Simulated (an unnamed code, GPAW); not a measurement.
# HfS2 (model structure) sheet: optical absorption, part 2 of 2

Aim: how much light one layer of HfS2 (model structure) absorbs, and at which energies. The cell was made here by substitution or stacking, whether or not such a phase is known. The cell is first relaxed with the unnamed code.

GPAW 26.7.0; DFT, PBE, plane-wave PAW (GPAW data sets), scalar-relativistic, RPA, optical limit.

So far: The starting structure; Relaxation.

### Step 3. Ground state

The self-consistent density comes first; it also tells whether there is a gap, which decides the occupations and the need for a Drude term.

This step: DFT, PBE, plane-wave PAW (GPAW data sets), scalar-relativistic, ground state (GPAW 26.7.0).

The cell differs from the one that the last finished run ended in (c 29.615 → 18.805 Å).

The input, gs.py:

```python
from ase import Atoms
from ase.dft.bandgap import bandgap
from gpaw import GPAW, PW, FermiDirac

atoms = Atoms(['Hf', 'S', 'S'],
              cell=[[3.653831198710, -0.000080490873, 0.000000000000],
                    [1.826985306496, 3.164270393786, 0.000000000000],
                    [0.000000000000, 0.000000000000, 18.805061010000]],
              scaled_positions=[[0.999665916700, 0.999665916700, 0.500000000000],
                                [0.332999250033, 0.332999250033, 0.576812612900],
                                [0.666332583367, 0.666332583367, 0.423187387100]],
              pbc=[True, True, False])
atoms.calc = GPAW(mode=PW(500), xc='PBE', kpts={'size': (7, 7, 1), 'gamma': True},
                  occupations=FermiDirac(0.05), maxiter=150, txt='gs.txt')
print('energy (eV)', atoms.get_potential_energy())
print('Fermi level (eV)', atoms.calc.get_fermi_level())
print('valence electrons', atoms.calc.get_number_of_electrons())
print('gap (eV)', bandgap(atoms.calc, output=None)[0])
print('direct gap (eV)', bandgap(atoms.calc, direct=True, output=None)[0])
atoms.calc.write('gs.gpw')
```

Started as:

```bash
$ OMP_NUM_THREADS=1 python gs.py
```

Numbers of over 12 decimals in the logs are rounded to 6 here.

Output:

```text
__  _  _
 | _ |_)|_||  |
 |__||  | ||/\| - 26.7.0

Versions:
  Python: 3.12.14
  ASE:    3.29.0
  Numpy:  2.5.5
  Scipy:  1.18.1
  Libxc:  7.0.0

Input parameters:
  mode=PW(ecut=500.0),
  kpts=MonkhorstPack(size=(7, 7, 1), gamma=True),
  maxiter=150,
  occupations=Occupations(name='fermi-dirac', width=0.05, fixmagmom=False),
  xc=XC(name='PBE')

Diagonalizing LCAO Hamiltonian
Converting LCAO to pw mode

       S          Hf

             S

Atoms  # Å, Bohr magnetons
|   | symbol |        x |        y |         z |    initial magnetic moments |
| 0 |     Hf | 5.478985 | 3.163133 |  9.402531 | ( 0.0000,  0.0000,  0.0000) |
| 1 |      S | 1.825108 | 1.053673 | 10.846996 | ( 0.0000,  0.0000,  0.0000) |
| 2 |      S | 3.652047 | 2.108403 |  7.958065 | ( 0.0000,  0.0000,  0.0000) |

Unit cell  # Å
| periodic |        x |         y |         z |   lengths |    angles |
|      yes | 3.653831 | -0.000080 |  0.000000 |  3.653831 | 90.000000 |
|      yes | 1.826985 |  3.164270 |  0.000000 |  3.653831 | 90.000000 |
|       no | 0.000000 |  0.000000 | 18.805061 | 18.805061 | 60.000000 |

Number of symmetries: 2
Symmetry operations  # r_c * U_cc + t_c -> r_c
|   | kind |            matrix            |
| 0 |  E   |  1, 0, 0,  0, 1, 0,  0, 0, 1 |
| 1 |  σ   |  0, 1, 0,  1, 0, 0,  0, 0, 1 |

BZ-sampling:
  Number of BZ points: 49
  Number of IBZ points: 16

  Monkhorst-Pack size: [7, 7, 1]
  Monkhorst-Pack shift: [0, 0, 0]

K-points  # in reciprocal-cell coordinates
|     |                                coordinates |     weight |
|   0 | (  0.00000000,   0.00000000,   0.00000000) | 0.02040816 |
|   1 | (  0.14285714,  -0.14285714,   0.00000000) | 0.04081633 |
|   2 | (  0.14285714,   0.00000000,   0.00000000) | 0.08163265 |
|   3 | (  0.14285714,   0.14285714,   0.00000000) | 0.04081633 |
|   4 | (  0.28571429,  -0.28571429,   0.00000000) | 0.04081633 |
|   5 | (  0.28571429,  -0.14285714,   0.00000000) | 0.08163265 |
|   6 | (  0.28571429,   0.00000000,   0.00000000) | 0.08163265 |
|   7 | (  0.28571429,   0.14285714,   0.00000000) | 0.08163265 |
|   8 | (  0.28571429,   0.28571429,   0.00000000) | 0.04081633 |
|   9 | (  0.42857143,  -0.42857143,   0.00000000) | 0.04081633 |
| ... |                                            |            |
|  15 | (  0.42857143,   0.42857143,   0.00000000) | 0.04081633 |

Plane wave coefficients: 5555
Cutoff: 500.0 eV

Spin-components: 1 (collinear spins)
Bands:           19
Projectors:      16
Spin-degeneracy: 2
Datatype:        complex128

Parallelization:
  kpt:    1
  domain: 1
  band:   1

Density:
  Valence electrons: 24.0
  Components: 1
  Grid points: [20 20 98]
  Charge: 0.0  # |e|

Potential:
  Grid points: [20 20 98]

species:
  Hf:
    name:    Hafnium
    id:
    Z:       72.0
    valence: 12
    core:    60
    charge:  0.0  # [|e|]
    compensation charges:
      type: gauss
      rc: 0.41  # [Å]
      lmax: 2
    cutoffs:
      filter: 2.36  # [Å]
      core: 4.02  # [Å]
    projectors
    | kind |    occ | energy [eV] | rcut [Å] |
    |   5s |  2.000 |     -66.831 |    1.397 |
    |   6s |  2.000 |      -5.097 |    1.397 |
    |   5p |  6.000 |     -35.599 |    1.307 |
    |   6p |  0.000 |      -1.401 |    1.307 |
    |   5d |  2.000 |      -2.699 |    1.334 |
    |    d |        |      24.513 |    1.334 |

    Using partial waves for Hf as LCAO basis

  S:
    name:    Sulfur
    id:
    Z:       16.0
    valence: 6
    core:    10
    charge:  0.0  # [|e|]
    compensation charges:
      type: gauss
      rc: 0.24  # [Å]
      lmax: 2
    cutoffs:
      filter: 1.77  # [Å]
      core: 1.66  # [Å]
    projectors
    | kind |    occ | energy [eV] | rcut [Å] |
    |   3s |  2.000 |     -17.254 |    0.974 |
    |   3p |  4.000 |      -7.008 |    0.979 |
    |    s |        |       9.957 |    0.974 |
    |    p |        |      20.203 |    0.979 |
    |    d |        |       0.000 |    0.900 |

    Using partial waves for S as LCAO basis

Reference energy: -431601.355070  # eV

eigensolver:
  PPCG
  Converge bands: occupied
  niter=2

density mixing:
  MSR1-Mixer
  Pratt-step length: 0.05
  Maximum mixing coefficient: 0.75
  Old densities: 10
  SVD Regularization: 0.005
  Good broyden scale: 1.0
  Trust region scale: 1.0
  Backstep threshold: 4.0
  History deletion threshold: 6.0
  Fourier metric: weight=20.0, sigma=0.015

occupation numbers:
  Fermi-Dirac:
    width: 0.0500  # eV

poisson solver:
  ecut: 4000.0  # eV

xc functional:
  name: PBE with 2 nearest neighbor stencil

convergence criteria:
- Maximum [total energy] change in last 3 cyles: 0.0005 eV / valence electron
- Maximum integral of absolute [dens]ity change: 0.0001 electrons / valence electron
- Maximum integral of absolute [eigenst]ate change: 4e-08 eV^2 / valence electron
maximum number of iterations: 150

SCF iterations
|iter     |      energy | eigst |  dens |
|iter:   1||  -21.280643 | -0.04 |       |
|iter:   2||  -21.088559 | -1.54 | -1.00 |
|iter:   3||  -20.439063 | -1.02 | -1.06 |
|iter:   4||  -20.433239 | -2.12 | -1.55 |
|iter:   5||  -20.433338c| -2.90 | -1.82 |
|iter:   6||  -20.432559c| -3.21 | -2.08 |
|iter:   7||  -20.432587c| -4.12 | -3.27 |
|iter:   8||  -20.432591c| -4.60 | -3.67 |
|iter:   9||  -20.432592c| -5.10 | -4.40c|
|iter:  10||  -20.432592c| -5.52 | -5.11c|
|iter:  11||  -20.432592c| -5.99 | -5.41c|
|iter:  12||  -20.432592c| -6.40 | -5.44c|
|iter:  13||  -20.432592c| -6.87 | -5.92c|
|iter:  14||  -20.432593c| -7.27 | -6.42c|
|iter:  15||  -20.432593c| -7.58c| -6.86c|

Converged in 15 steps
Energy contributions relative to reference atoms: (reference = -431601.355070)

Energy contributions:
  Kinetic:          18.773867
  Coulomb:         -21.800717
  Zero:             -0.267883
  External:          0.000000
  Xc:              -17.137859
  Entropy:          -0.000000
  Spinorbit:         0.000000
  ----------------------------
  Free energy:     -20.432593
  Extrapolated:    -20.432593

dipole moment: (19.892874, 11.484572, -0.000075)  # |e|*Ang

Fermi level: -2.199
Eigenvalues  # (at kpt = [0.000, 0.000, 0.000])
| band index |      eig [eV] | occ [0-2] |
|          0 |       -64.732 |     2.000 |
|        ... |               |           |
|          4 |       -15.594 |     2.000 |
|          5 |       -14.223 |     2.000 |
|          6 |        -6.810 |     2.000 |
|          7 |        -5.430 |     2.000 |
|          8 |        -5.430 |     2.000 |
|          9 |        -3.672 |     2.000 |
|         10 |        -2.850 |     2.000 |
|         11 |        -2.850 |     2.000 |
|         12 |        -0.776 |     0.000 |
|         13 |        -0.776 |     0.000 |
|         14 |        -0.021 |     0.000 |
|         15 |         2.487 |     0.000 |
|         16 |         2.861 |     0.000 |
|         17 |         2.861 |     0.000 |
|         18 |         3.198 |     0.000 |

Gap: 1.359 eV
Transition (v -> c):
  (s=0, k=0, n=11, [0.00, 0.00, 0.00]) -> (s=0, k=12, n=12, [0.43, 0.00, 0.00])
Direct/indirect transitions are different
Direct gap: 2.075 eV
Transition at: (s=0, k=0, n=11, [0.00, 0.00, 0.00])
vacuum-level: 3.575  # V

--- standard output ---
energy (eV) -20.432593
Fermi level (eV) -2.198659
valence electrons 24.0
gap (eV) 1.358838
direct gap (eV) 2.074815
```

This step gave:

| Property | Result |
| --- | --- |
| energy | -20.43 eV |
| Fermi energy | -2.199 eV |
| gap on the k-mesh | 1.359 eV |
| direct gap on the mesh | 2.075 eV |
| electrons | 24 |

There is a gap, 1.36 eV on this mesh (points off the mesh can give less), so no carriers' term is needed.

### Step 4. Bands for the response

The response needs many more empty bands than the density does.

This step: DFT, PBE, plane-wave PAW (GPAW data sets), scalar-relativistic, bands at fixed density (GPAW 26.7.0).

The input, nscf.py:

```python
from ase.dft.bandgap import bandgap
from gpaw import GPAW, FermiDirac

calc = GPAW('gs.gpw').fixed_density(kpts={'size': (18, 18, 1), 'gamma': True}, nbands=55, convergence={'bands': 49},
                                    occupations=FermiDirac(0.001), txt='nscf.txt')
print('gap (eV)', bandgap(calc, output=None)[0])
print('direct gap (eV)', bandgap(calc, direct=True, output=None)[0])
print('top band over the Fermi level (eV)', min(calc.get_eigenvalues(kpt=k)[48] for k in range(len(calc.get_ibz_k_points()))) - calc.get_fermi_level())
calc.write('full.gpw', mode='all')
```

Started as:

```bash
$ OMP_NUM_THREADS=1 python nscf.py
```

Output:

```text
Diagonalizing LCAO Hamiltonian
Converting LCAO to pw mode
convergence criteria:
- Maximum integral of absolute [eigenst]ate change: 4e-08 eV^2 / valence electron
maximum number of iterations: 150

SCF iterations
|iter     |      energy | eigst |  dens |
|iter:   1||             | +3.52 |       |
|iter:   2||             | +2.14 |       |
|iter:   3||             | +1.22 |       |
|iter:   4||             | +0.14 |       |
|iter:   5||             | -0.75 |       |
|iter:   6||             | -1.65 |       |
|iter:   7||             | -2.39 |       |
|iter:   8||             | -3.15 |       |
|iter:   9||             | -3.78 |       |
|iter:  10||             | -4.42 |       |
|iter:  11||             | -5.01 |       |
|iter:  12||             | -5.63 |       |
|iter:  13||             | -6.13 |       |
|iter:  14||             | -6.66 |       |
|iter:  15||             | -7.08 |       |
|iter:  16||             | -7.54c|       |
SCF steps: 16
  __  _  _
 | _ |_)|_||  |
 |__||  | ||/\| - 26.7.0

Versions:
  Python: 3.12.14
  ASE:    3.29.0
  Numpy:  2.5.5
  Scipy:  1.18.1
  Libxc:  7.0.0

Input parameters:
  mode=PW(ecut=500.0),
  convergence={'bands': 49},
  gpts=array([20, 20, 98]),
  kpts=MonkhorstPack(size=(18, 18, 1), gamma=True),
  maxiter=150,
  nbands=55,
  occupations=Occupations(name='fermi-dirac', width=0.001, fixmagmom=False),
  parallel={},
  xc=XC(name='PBE')

--- standard output ---
gap (eV) 1.327378
direct gap (eV) 2.074815
top band over the Fermi level (eV) 17.714890
```

Read-outs, printed or worked out from the files:

| Property | Result |
| --- | --- |
| gap on the k-mesh | 1.327 eV |

### Step 5. Dielectric function, RPA

Transitions between filled and empty bands, summed over the zone, give the optical response, so mesh, band count and broadening shape it.

The induced potential is part of this response.

This step: DFT, PBE, plane-wave PAW (GPAW data sets), scalar-relativistic, RPA, optical limit (GPAW 26.7.0).

The input, df.py:

```python
from gpaw.response.df import DielectricFunction

df = DielectricFunction('full.gpw', frequencies={'type': 'nonlinear', 'domega0': 0.03, 'omega2': 8},
                        ecut=60,
                        eta=0.1,
                        nbands=49,
                        truncation='2D',
                        txt='df.txt')
for direction in ['x', 'z']:
    df.get_polarizability(xc='RPA', direction=direction, filename=f'df_{direction}.csv')
```

Started as:

```bash
$ OMP_NUM_THREADS=1 python df.py
```

Output:

```text
Using integrator: PointIntegrator
NonLinearFrequencyDescriptor(from 0.000 to 83.625 eV, 524 points)
Nonperiodic BCs:  [False False  True]
Using integrator: PointIntegrator
NonLinearFrequencyDescriptor(from 0.000 to 83.625 eV, 524 points)
Nonperiodic BCs:  [False False  True]

Calculating chi0 body with:
    Ground state adapter containing:
    Number of spins: 1
    Number of kpoints: 324
    Number of irreducible kpoints: 91
    Number of completely occupied states: 12
    Number of partially occupied states: 12

    Linear response parametrization:
    q_c: [0.0, 0.0, 0.0]
    Number of frequency points: 524
    Planewave cutoff: 60.0
    Number of bands: 49
    Number of planewaves: 215
    Broadening (eta): 0.1

Integrating chi0 body.

Symmetries of q_c:
    Direct symmetries (Uq -> q): 2
    Indirect symmetries (TUq -> q): 2
In total 4 allowed symmetries.

91 groups of equivalent kpoints. 71.913580% reduction.

Integral kind: spectral function

Calculating chi0 optical extensions with:
    Ground state adapter containing:
    Number of spins: 1
    Number of kpoints: 324
    Number of irreducible kpoints: 91
    Number of completely occupied states: 12
    Number of partially occupied states: 12

    Linear response parametrization:
    Number of frequency points: 524
    Planewave cutoff: 60.0
    Number of bands: 49
    Number of planewaves: 215
    Broadening (eta): 0.1
Integrating chi0 head and wings.

Symmetries of q_c:
    Direct symmetries (Uq -> q): 2
    Indirect symmetries (TUq -> q): 2
In total 4 allowed symmetries.

91 groups of equivalent kpoints. 71.913580% reduction.

Integral kind: spectral function wings
```

Read-outs, printed or worked out from the files:

* static polarisability along x: 3.558 Å
* strongest absorbance peak: 6.155 eV
* peak absorbance: 13.66 %

The absorbance of the free sheet, E ∥ x has structure finer than the step of the table below, so its rows give means over 1 eV, whole bins alone (the curve runs from 0 to 15.0 eV). Peaks (eV: height): 2.8: 13.1, 3.4: 6.21, 5.4: 12.1, 6.2: 13.6, 9.8: 9.87, 13.3: 5.77.

Values under the direct gap are tails of Lorentzian lines. The absorbance of the free sheet, E ∥ x by photon energy; means over each step:

```tsv
photon energy (eV)	absorbance of the free sheet, E ∥ x (%)
1	0.0646
2	2.68
3	7.99
4	3.43
5	7.11
6	12.2
7	12.2
8	9.13
9	8.92
10	8.35
11	4.83
12	4.17
13	5.00
14	5.34
```

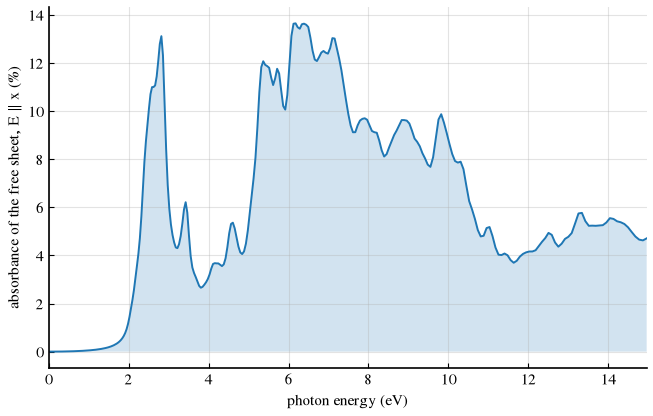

Absorbance of the free sheet, E ∥ x, plotted against photon energy.

The Im polarisability per area has structure finer than the step of the table below, so its rows give means over 1 eV, whole bins alone (the curve runs from 0 to 15.0 eV). Peaks (eV: height): E ∥ x 2.8: 8.46, 5.4: 4.04, 6.1: 4.07; E ∥ z 12.3: 0.300, 13.7: 0.252.

Values under the direct gap are tails of Lorentzian lines. Im polarisability per area against photon energy; means over each step:

```tsv
photon energy (eV)	E ∥ x (Å)	E ∥ z (Å)
1	0.0892	2.9e-4
2	1.98	8.2e-4
3	4.83	0.00322
4	1.40	0.0106
5	2.40	0.0102
6	3.66	0.0304
7	3.15	0.0471
8	1.98	0.0448
9	1.72	0.0597
10	1.44	0.0723
11	0.731	0.130
12	0.569	0.234
13	0.636	0.221
14	0.633	0.209
```

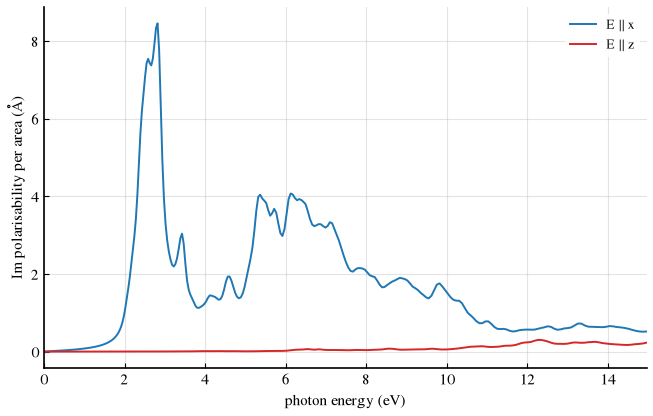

Im polarisability per area, plotted against photon energy.

Re polarisability per area against photon energy:

```tsv
photon energy (eV)	E ∥ x (Å)	E ∥ z (Å)
0	3.56	0.332
2	6.33	0.339
4	1.44	0.356
6	1.61	0.400
8	-0.870	0.404
10	-1.14	0.462
12	-0.564	0.516
14	-0.464	0.408
```

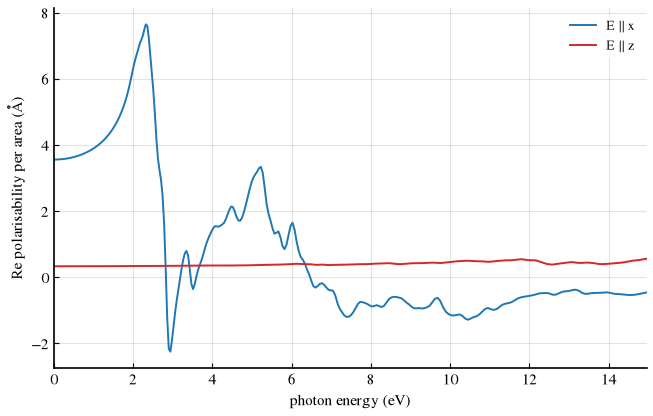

Re polarisability per area, plotted against photon energy.

### Step 6. Summary of results

| Quantity | Value |
| --- | --- |
| static polarisability along x | 3.56 Å |
| strongest absorbance peak | 6.16 eV |
| peak absorbance | 13.7 % |

In words: At this level (PBE, RPA) the HfS2 sheet has a static in-plane polarisability of 3.56 Å and absorbs 4.2 % of green light at normal incidence. In the base run the highest peak of the absorbance is 13.7 % of normally incident light, at 6.16 eV (E ∥ x, up to 15 eV). On the mesh the gap is 1.33 eV and the least direct gap 2.07 eV, so on this mesh the band edges lie at different points. Excitons and phonon-assisted transitions are missing; PBE gaps are as a rule too small, which pulls the onset down and the polarisability up. Spin-orbit coupling is left out although heavy atoms are present. The sum runs over mesh points, so small or evenly spaced maxima can still be ripples of the mesh. GPAW gives the polarisability directly, with the Coulomb interaction cut off across the sheet. In this version of GPAW the matrix elements of the optical limit are incomplete, which can lower ε − 1 by up to a tenth where first-row anions or d states rule, and shift it by more in d metals. Besides steps told in other documents, this task had 1 run with a known fault of program or setting; those not told in a step above aren't shown.

[Machine, clock and banner lines and Python warnings are left out of the logs.]

[Logs are printed without paths, hosts, clocks, repeated set-up lines and the standing remarks that a program may print on its own settings, such as how far it seeks lower states.]

[Hosts, paths, dates, database ids (printed as entryN), source tags and the programs' standing remarks are cut or masked in the printed files.]
